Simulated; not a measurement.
# SO2 (SMILES O=S=O) at BLYP/STO-3G

What is the vertical ionisation energy of SO2 at BLYP/STO-3G? 

The calculation is run with an electronic-structure code.

57 further runs of the same task are left out: 19 that didn't finish, 38 set aside as unsound or not needed.

**What was measured.**

NIST CCCBDB quotes, for the gas: vertical ionisation energy 12.5 eV.

The runs below are set against these values where they give the same quantity.

### 1 The structure to begin with

The species is SO2 (3 atoms), meant as a singlet with charge 0. SMILES: `O=S=O`. Geometry: relaxed at PBE0-D4/def2-TZVP.

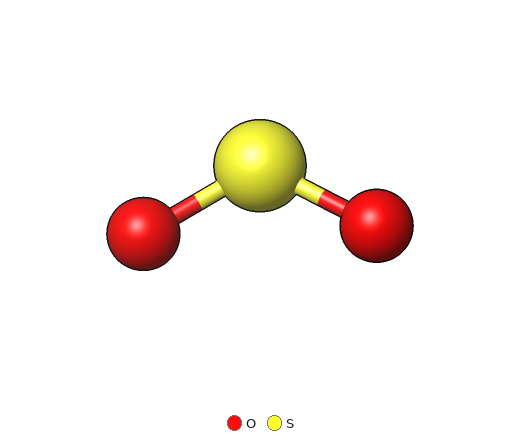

The structure, seen from a chosen angle (oxygen red, sulfur yellow).

### 2 The energy at BLYP/STO-3G

Input file molecule.yaml:

```yaml
crystal:
  periodic: [false, false, false]
  atoms:
    - {symbol: O, position_ang: [-0.974420, 0.645900, -0.459510]}
    - {symbol: S, position_ang: [0.269520, 0.357380, 0.186790]}
    - {symbol: O, position_ang: [0.704900, -1.003280, 0.272720]}
basis:
  gaussian:
    orbitals: STO-3G
hamiltonian:
  xc: {name: BLYP}
accuracy: high
```

Run with:

```
$ dft run molecule.yaml --threads 1 --pin off --max-ram 3480MiB --events-out events.jsonl --progress --plain --runs-dir runs
```

The program printed:

```text
Warning: RAYON_NUM_THREADS=1 ignored (pool sized by the plan → 1); use --threads N
Functional definition: BLYP
  name "BLYP"
  parameter beta = 0.0042
  parameter a = 0.04918
  parameter b = 0.132
  parameter c = 0.2533
  parameter d = 0.349
  exchange = b88_x(beta = beta)
  correlation = lyp_c(a = a, b = b, c = c, d = d)
337 factors; integrals over basis functions are off by at most 2.4e-8 eV
mean field evaluation 1: about -14737.5126 eV, gradient 4.6e1 eV
mean field evaluation 2: about -14732.2442 eV, gradient 5.6e1 eV
mean field evaluation 4: about -14744.9920 eV, gradient 2.0e-1 eV
mean field evaluation 8: about -14744.9847 eV, gradient 1.4e-2 eV
mean field evaluation 16: about -14744.9847 eV, gradient 1.8e-8 eV
mean field -14744.98465055 eV, -541.8681913981 hartree, gradient 6.8e-9 eV, S^2 0.000000; 0 other end points of the search recorded, 0 dependent functions left out
reference -14744.98467468 eV, -541.8681922851 hartree; 16, 16 occupied and 3, 3 virtual orbitals, 337 factors
Total energy: -14744.98467468 eV, -541.8681922851 hartree
```

Wall time 0.83 s (1 thread of Arm Neoverse V1, shared host).

### 3 The doublet cation

Input file job.yaml:

```yaml
basis:
  gaussian: {orbitals: STO-3G}
crystal:
  periodic: [false, false, false]
  atoms:
    - {symbol: O, position_ang: [-0.974420, 0.645900, -0.459510]}
    - {symbol: S, position_ang: [0.269520, 0.357380, 0.186790]}
    - {symbol: O, position_ang: [0.704900, -1.003280, 0.272720]}
total_charge: 1
magnetization: {spin_polarized: true, initial_magnetization: 1}
hamiltonian: {xc: {name: BLYP}}
accuracy: high
```

Run with:

```
$ dft run job.yaml --threads 1 --pin off --max-ram 3480MiB --events-out events.jsonl --progress --plain --runs-dir runs
```

The program printed:

```text
Warning: RAYON_NUM_THREADS=1 ignored (pool sized by the plan → 1); use --threads N
Functional definition: BLYP
  name "BLYP"
  parameter beta = 0.0042
  parameter a = 0.04918
  parameter b = 0.132
  parameter c = 0.2533
  parameter d = 0.349
  exchange = b88_x(beta = beta)
  correlation = lyp_c(a = a, b = b, c = c, d = d)
337 factors; integrals over basis functions are off by at most 2.4e-8 eV
mean field evaluation 1: about -14724.4699 eV, gradient 4.4e1 eV
mean field evaluation 2: about -14710.1462 eV, gradient 5.6e1 eV
mean field evaluation 4: about -14737.6842 eV, gradient 9.8e-1 eV
mean field evaluation 8: about -14737.6802 eV, gradient 6.0e-2 eV
mean field evaluation 16: about -14737.6803 eV, gradient 2.8e-7 eV
mean field evaluation 32: about -14736.4210 eV, gradient 3.6e0 eV
mean field -14737.68027263 eV, -541.5997604606 hartree, gradient 1.0e-8 eV, S^2 0.752546; 5 other end points of the search recorded, 0 dependent functions left out
reference -14737.68029605 eV, -541.5997613212 hartree; 16, 15 occupied and 3, 4 virtual orbitals, 337 factors
Total energy: -14737.68029605 eV, -541.5997613212 hartree
```

Run time: 2.3 s. Hardware: 1 thread of Arm Neoverse V1, shared host; peak memory 0.11 GiB.

### 4 Results

At BLYP/STO-3G:

```
                                          quantity          value
                         singlet SO2: total energy  -541.86819 Eh
                      doublet cation: total energy  -541.59976 Eh
                              doublet cation: ⟨S²⟩          0.753
vertical ionisation energy (to the doublet cation)       7.304 eV
```

The vertical ionisation energy comes to 7.30 eV (705 kJ/mol). The measured vertical value is 12.50 eV (NIST CCCBDB): this level is 5.20 eV (42 %) too low. In a minimal basis such a difference can be off by several eV, whatever the method.
